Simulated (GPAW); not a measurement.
Consider KClO3 (R3m).

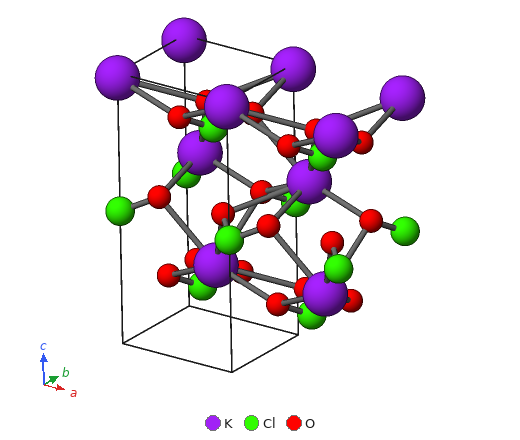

The structure (potassium purple, chlorine green, oxygen red). Bonds to atoms that aren't drawn are left out. 2×1×1 conventional cells are drawn. Some periodic images of atoms are drawn too.

```
K Cl O
1.0
     2.91201    1.68125    3.03490
    -2.91201    1.68125    3.03490
     0.00000   -3.36250    3.03490
K Cl O
1 1 3
Direct
  0.98146 0.98146 0.98146
  0.48914 0.48914 0.48914
  0.41275 0.41275 0.82886
  0.41275 0.82886 0.41275
  0.82886 0.41275 0.41275
```

Absorber: atom 2, with 3 O at 1.51 Å (pyramidal, site symmetry 3m). Method: GPAW, LDA, full core hole (charged cell), 20-atom cell with 7.4 Å between holes, 3×3×3 k points, dipole transitions, Gaussian full width 0.9 eV up to 4 eV, rising linearly to 3.5 eV at 25 eV.

**Question.** Predict the near-edge structure at the Cl K edge.

Main maxima up to 24 eV above the zero (height): 0.1 eV (12.20) and 12.2 eV (1.71). A K edge sees empty p states on the absorber. The total-energy difference plus the lowest empty eigenvalue puts the zero at 2832.70 eV. One term is added: -17.80 eV, since the hole is spin-paired here and a spin-polarised one costs that much less in the free atom (computed apart). The photon energy is then 2814.90 eV. The functional and the charged cell's background leave an error in such absolute values: in the free atom LDA prices this hole 9.7 eV below PBE (computed apart), and PBE is itself good to a few eV.

The Cl K spectrum (energy from the lowest empty level; intensity scaled to a mean of 1 over the first 20 eV; polarised curves are means over the symmetry-equivalent atoms):

| E (eV) | isotropic | ε ⊥ c | ε ∥ c |
| --- | --- | --- | --- |
| -2.0 | 0.00 | 0.00 | 0.00 |
| -0.5 | 4.07 | 6.07 | 0.07 |
| 1.0 | 3.06 | 0.80 | 7.59 |
| 2.5 | 0.00 | 0.00 | 0.00 |
| 4.0 | 0.31 | 0.24 | 0.45 |
| 5.5 | 0.23 | 0.27 | 0.17 |
| 7.0 | 0.48 | 0.58 | 0.28 |
| 8.5 | 0.35 | 0.43 | 0.18 |
| 10.0 | 0.55 | 0.66 | 0.33 |
| 11.5 | 1.45 | 1.71 | 0.92 |
| 13.0 | 1.43 | 1.47 | 1.36 |
| 14.5 | 0.85 | 0.95 | 0.64 |
| 16.0 | 0.70 | 0.81 | 0.48 |
| 17.5 | 0.63 | 0.77 | 0.35 |
| 19.0 | 0.56 | 0.66 | 0.37 |
| 20.5 | 0.48 | 0.45 | 0.52 |
| 22.0 | 0.39 | 0.30 | 0.58 |
| 23.5 | 0.38 | 0.26 | 0.61 |
| 25.0 | 0.40 | 0.29 | 0.63 |
| 26.5 | 0.44 | 0.34 | 0.64 |
| 28.0 | 0.48 | 0.38 | 0.66 |
| 29.5 | 0.49 | 0.40 | 0.65 |
| 31.0 | 0.50 | 0.41 | 0.68 |

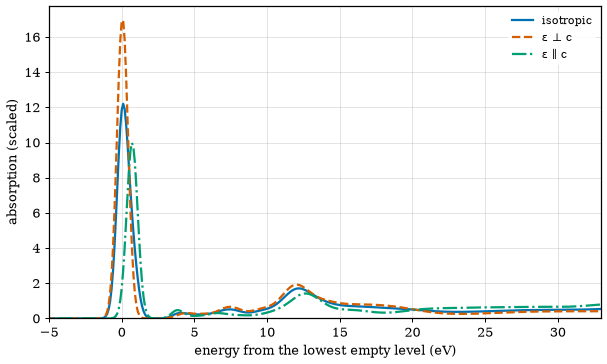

The Cl K edge.

The mesh is coarse (0.31 Å⁻¹ between points), so small maxima may be mesh ripples. The structure is a computed Materials Project entry and may be a hypothetical form.

Measured cost of this study's runs, whether or not they are used above (GPAW, LDA, KClO3), all on 4 MPI ranks of Arm Neoverse V2, shared host:

| run | atoms | k-mesh | cutoff | spectrum's k-mesh | empty bands | core hole | wall time |
| --- | --- | --- | --- | --- | --- | --- | --- |
| SCF | 5 | 6×6×6 | 500 eV | – | – | – | 13 s |
| core-level spectrum | 5 | 6×6×6 | 500 eV | 5×5×5 | 56 | – | 34 s |
| SCF | 20 | 3×3×3 | 500 eV | – | – | – | 50 s |
| core-level spectrum | 20 | 3×3×3 | 500 eV | 3×3×3 | 214 | FCH | 5.3 min |
| SCF (altered settings) | 20 | 3×3×3 | 120 eV | – | – | – | 12 s |
| core-level spectrum (altered settings) | 20 | 3×3×3 | 120 eV | 2×2×2 | 214 | FCH | 45 s |

[Banner, clock and machine lines of the logs are left out without a mark of their own.]

[Logs are printed without paths, hosts, clocks, repeated set-up lines and the standing remarks that a program may print on its own settings, such as how far it seeks lower states.]

[Hosts, paths, dates, database ids (printed as entryN), source tags and the programs' standing remarks are cut or masked in the printed files.]

[Lists of maxima count a maximum above −3 eV only where it reaches 4 % of the highest in the window and stands out from its surroundings by 2 % of it (1.5 % where it reaches 55 %); shoulders and weaker maxima are passed over, and of the rest the first, up to two pre-edge ones and the few strongest are named.]
